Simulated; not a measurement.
SiO2: single-point calculation

System: SiO2 (6 atoms in the cell).
Method: DFT r2SCAN, scalar-relativistic, plane waves, PAW, no spin polarisation.

The structure derives from an entry of the Crystallography Open Database. Figures and captions count atoms from 1; the log counts them from 0 in places.

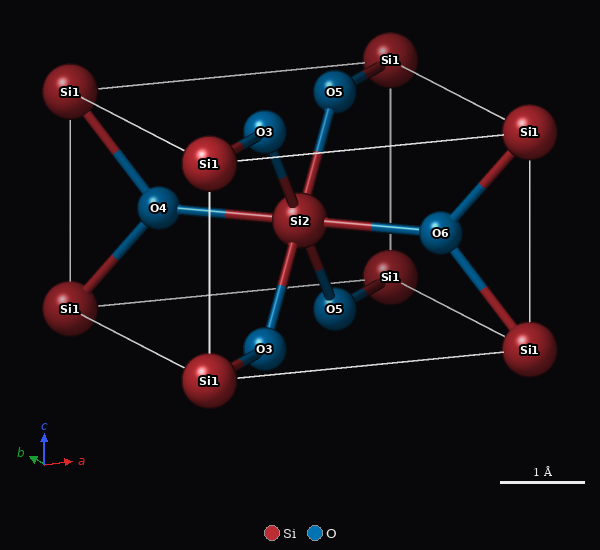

Figure 1. The structure as given in the input (ball-and-stick view of the cell of the calculation, seen slightly off an axis; atoms are numbered from 1 in the order of the input). Near neighbours in the crystal (not all of them lie inside the picture): Si has 6 O at 1.76 to 1.81 Å; O has 3 Si at 1.76 to 1.81 Å.

## Input file
```yaml
crystal:
  lattice:
    - [4.1801000291, 0.0, 0.0]
    - [0.0, 4.1801000291, 0.0]
    - [0.0, 0.0, 2.6678000185]
  atoms:
    - { symbol: Si, position: [0.0, 0.0, 0.0] }
    - { symbol: Si, position: [0.5, 0.5, 0.5] }
    - { symbol: O, position: [0.3067, 0.3067, 0.0] }
    - { symbol: O, position: [0.1933, 0.8067, 0.5] }
    - { symbol: O, position: [0.6933, 0.6933, 0.0] }
    - { symbol: O, position: [0.8067, 0.1933, 0.5] }
basis:
  ecutwfc: 500
  ecutrho_ratio: 4
kpoints:
  mp_grid: { grid: [8, 8, 10] }
hamiltonian:
  xc: r2scan
scf:
  occupations: { method: gaussian, width: 0.05 }
output:
  forces: true
  stress: true
  eigenvalues: true
```

Command:
```bash
dft run input.yaml --threads 8 --pin off --max-ram 15360MiB --backend cpu --events-out ev --progress --plain --runs-dir out
```

## Log
```
Engine: dft, x86_64-unknown-linux-gnu
Pseudopotentials: kind: paw
Pseudopotential: Si, paw, valence charge 4, recommended cutoff 500 eV (meta_gga), Si.paw
Pseudopotential: O, paw, valence charge 6, recommended cutoff 500 eV (meta_gga), O.paw
Functional definition: r2SCAN
  parameter k0 = 0.174
  parameter k1 = 0.065
  parameter a1 = 4.9479
  exchange = r2scan_x(k0 = k0, k1 = k1, a1 = a1)
  correlation = r2scan_c
Crystal: 6 atoms, lattice volume = 46.615 Å³
Basis set: ecut = 500 eV, 1169 PW (Γ), exchange–correlation on 128×128×80 points (64 copies of the dense FFT grid, shifted against one another)
Bands: 22, of which v1, the nominal top of the filled ones, is band 16 counted from 1 (15 counted from 0)
Symmetry: 16 space group operations
Space group: P42/mnm (ITA 136), of the structure as read, at distance tolerance 3.6e-5 Å
k-points: 90 of 640
Non-local potential: Si, projectors of the file, l = 0: 2, l = 1: 2, l = 2: 2
Non-local potential: O, projectors of the file, l = 0: 2, l = 1: 2, l = 2: 1
PAW form: soft (Blöchl's): semilocal exchange-correlation on the pseudo side does not see the compensation charge
PAW frozen core: Si, regenerated for the run's functional (the file was generated under x = pbe(κ = 0.804, μ = 0.2195149727645171), c = pbe(β = 0.06672455060314922))
PAW frozen core: O, regenerated for the run's functional (the file was generated under x = pbe(κ = 0.804, μ = 0.2195149727645171), c = pbe(β = 0.06672455060314922))
PAW one-centre angular grid: Si, 302 points (default); XC on 160 Gauss nodes
PAW one-centre angular grid: O, 302 points (default); XC on 160 Gauss nodes
Initial density: superposition of atomic densities (neutral atoms: chi_scale 0, normalization atom), corrected by the library's trained network
Initial wavefunctions: pseudopotential atomic-orbital guess
Functional: x = r2scan, c = r2scan; τ floored in thin density (d = 2e-4 eV/Å³)
SCF iter   1: F=—  HF=-3559.036103 eV  |F-HF|=—  |Δ(HF+E_count)|=         —  Δρ=1.18e-2  dr2=5.87e-2  dr2_τ=5.28e-1  ethr=1.77e-3  ⟨swp⟩=6.1  Hψ=10970  notcnv=0
preconditioner: auto → none  [insulator: Δε(μ)=6.527 eV  Ē_g=20.228 eV  σ=0.050 eV  W_gap=1.00  n_scr=10 (ndim 8)  ℏωp=30.8 eV  f_vac=0.000  D(μ)=0.00/eV (n_scr^D=0)  ε∞_Penn≈3.3]
SCF iter   2: F=—  HF=-3559.334525 eV  |F-HF|=—  |Δ(HF+E_count)|=   2.98e-1  Δρ=6.41e-3  dr2=7.22e-3  dr2_τ=1.53e-3  ethr=1.83e-4  ⟨swp⟩=3.0  Hψ=4825  notcnv=0  defer=155
SCF iter   3: F=—  HF=-3559.335363 eV  |F-HF|=—  |Δ(HF+E_count)|=   8.38e-4  Δρ=1.92e-3  dr2=6.47e-4  dr2_τ=1.10e-4  ethr=2.26e-5  ⟨swp⟩=3.0  Hψ=3229  notcnv=0  defer=65
automatic band count: iteration 3 solves 21 bands in place of 22: the levels show a gap, and the empty bands left out lie too high to hold charge; the band table lists the bands solved (type scf.n_extra_bands for more)
SCF iter   4: F=—  HF=-3559.335417 eV  |F-HF|=—  |Δ(HF+E_count)|=   5.36e-5  Δρ=2.11e-4  dr2=1.11e-5  dr2_τ=1.36e-6  ethr=2.02e-6  ⟨swp⟩=2.5  Hψ=3247  notcnv=0  defer=65
SCF iter   5: F=—  HF=-3559.335417 eV  |F-HF|=—  |Δ(HF+E_count)|=   5.04e-7  Δρ=7.99e-5  dr2=2.45e-6  dr2_τ=1.30e-7  ethr=3.46e-8  ⟨swp⟩=2.0  Hψ=3126  notcnv=0  defer=65
SCF iter   6: F=—  HF=-3559.335417 eV  |F-HF|=—  |Δ(HF+E_count)|=   2.82e-8  Δρ=2.12e-5  dr2=1.62e-7  dr2_τ=4.51e-9  ethr=7.66e-9  ⟨swp⟩=2.6  Hψ=3372  notcnv=0  defer=65
SCF iter   7: F=-3559.335417 eV  HF=-3559.335417 eV  |F-HF|=1.90e-10  |Δ(HF+E_count)|=   3.73e-9  Δρ=1.49e-6  dr2=6.73e-10  dr2_τ=5.71e-11  ethr=3.13e-10  ⟨swp⟩=8.9  Hψ=8784  notcnv=0
SCF 1 converged in 7 iterations: F = -3559.335417 eV  dr2 = 6.73e-10
  greatest PAW one-centre occupation: 0.869 electrons in one spin orbital (limit 2), on the O atom at site 4 (counted from 0), in its partial waves of l = 0
```

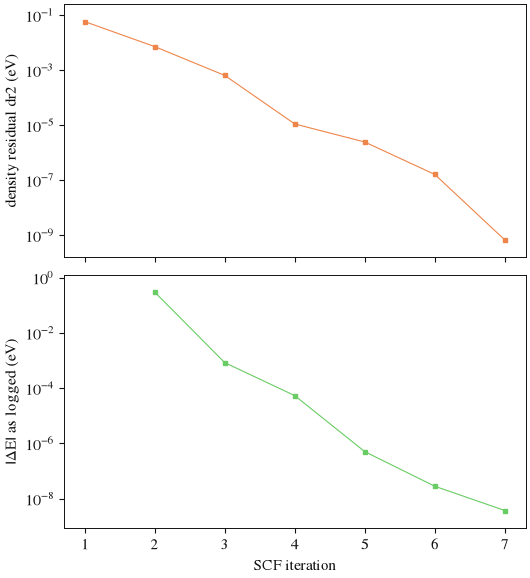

Figure 2. Convergence of the self-consistent field: density residual dr2 and size of the energy change against the SCF iteration. The residual falls at every step.

```
SCF converged after 7 iterations
Free energy (F): -3559.335417 eV
Harris-Foulkes:  -3559.335417 eV  (|F-HF|=1.90e-10)
Internal energy: -3559.335417 eV  (E = F + TS)
E sigma→0 (E₀):  -3559.335417 eV
Fermi energy:    13.447618 eV
--- Per-component energies (eV) ---
  E_band       = 43.548032
  E_kinetic    = 820.720982
  E_local      = -1223.805766  (includes V_loc(G=0)·N_el)
  E_nonlocal   = 231.863311
  E_hartree    = 437.657150
  E_xc         = -404.185999
  E_vxc        = -533.894085  (∫ρ·V_xc dr)
  E_paw        = -1683.162269  (= ΣΔE_a)
  E_vpaw       = -158.558474  (= ΣTr[D̂ρ^β])
  E_aug_tail   = 0.004609  (compensation charges beyond the density's cutoff)
  E_vtau       = 31.903981  (kinetic-family band-sum trace: ∫τ·v_τ [+ j·A + Jᵃ·Aᵃ] dr)
  E_ewald      = -1738.146807
  E_core_change = -0.280630  (= ΣΔE_core)
  E_smearing   = -0.000000  (= −TS)
  E_closure    = 0.000000  (closes the sum)
  Σ components = -3559.335417   (vs F -3559.335417, Δ=0.00e0)
--- Forces (eV/Å), atoms counted from 1 ---
  atom   1  Si     0.00000000     0.00000000     0.00000000
  atom   2  Si     0.00000000    -0.00000000     0.00000000
  atom   3  O     -0.10317367    -0.10317367     0.00000000
  atom   4  O      0.10317367    -0.10317367     0.00000000
  atom   5  O      0.10317367     0.10317367     0.00000000
  atom   6  O     -0.10317367     0.10317367     0.00000000
  max |Σ_I F_I| component: 2.78e-17 eV/Å
--- Stress (GPa, compression-positive) ---
        1.507716       0.000000       0.000000
        0.000000       1.507716       0.000000
        0.000000       0.000000       0.786663
  P = ⅓ Tr σ = 1.2674 GPa (12.674 kbar)
--- Band table (eV; the first three rows and the last of 90) ---
  k-point 0: bands = ["-13.3824", "-9.7791", "-9.7791", "-9.5494", "-0.8364", "3.6850", "3.6850", "3.8413", "4.6902", "4.9763", "6.9800", "6.9800", "7.6214", "9.2852", "9.2852", "10.1552", "16.7401", "17.8073", "19.6922", "19.6922", "22.3008"]
  k-point 1: bands = ["-13.2485", "-9.7123", "-9.7123", "-9.5371", "-0.7794", "3.7993", "3.7993", "3.9897", "4.3165", "4.7917", "6.5250", "6.5250", "7.1351", "9.1854", "9.1854", "10.0326", "17.2481", "18.5499", "20.2996", "20.2996", "21.7446"]
  k-point 2: bands = ["-12.8585", "-9.5427", "-9.5300", "-9.5300", "-0.6388", "3.5831", "4.1275", "4.1288", "4.1288", "4.4261", "5.4729", "5.4729", "6.1605", "8.8708", "8.8708", "9.6496", "18.2804", "20.2688", "21.2993", "21.7576", "21.7576"]
  k-point 89: bands = ["-10.3972", "-10.3972", "-9.2136", "-9.2136", "-0.7022", "-0.7022", "1.9014", "1.9014", "5.5542", "5.5542", "5.6816", "5.6816", "8.3613", "8.3613", "8.5565", "8.5565", "18.4356", "18.4356", "22.1784", "22.1784", "23.0454"]
```

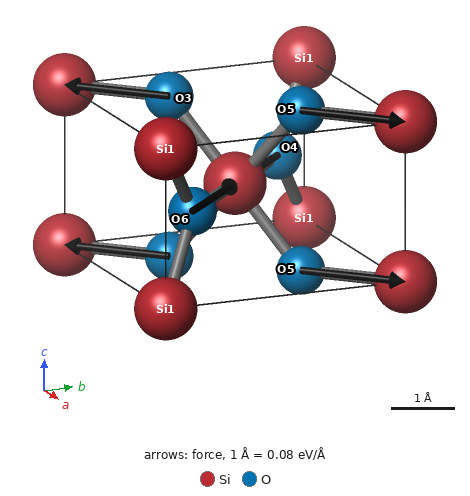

Figure 3. Forces on the atoms as black arrows (ball-and-stick view of the cell of the calculation, seen slightly off an axis; atoms are numbered from 1 in the order of the input). The largest act on all 4 O atoms (0.15 eV/Å). The geometry is not a stationary point of this energy.

## Results in brief

```tsv
quantity	value
outcome	converged
space group (tolerance 0.01 Å)	P4₂/mnm (136)
electrons treated	32
free energy	−3559.3354 eV
Fermi energy	13.448 eV
gap on the k-point mesh	6.58 eV
pressure	1.27 GPa
largest force (length of the vector)	0.146 eV/Å
hardware	8 threads of Intel Xeon @ 2.50GHz (Skylake/Cascade Lake), 189 GiB of memory available, shared host
wall time	4.5 s (CPU time 23 s)
peak memory	0.54 GiB
```
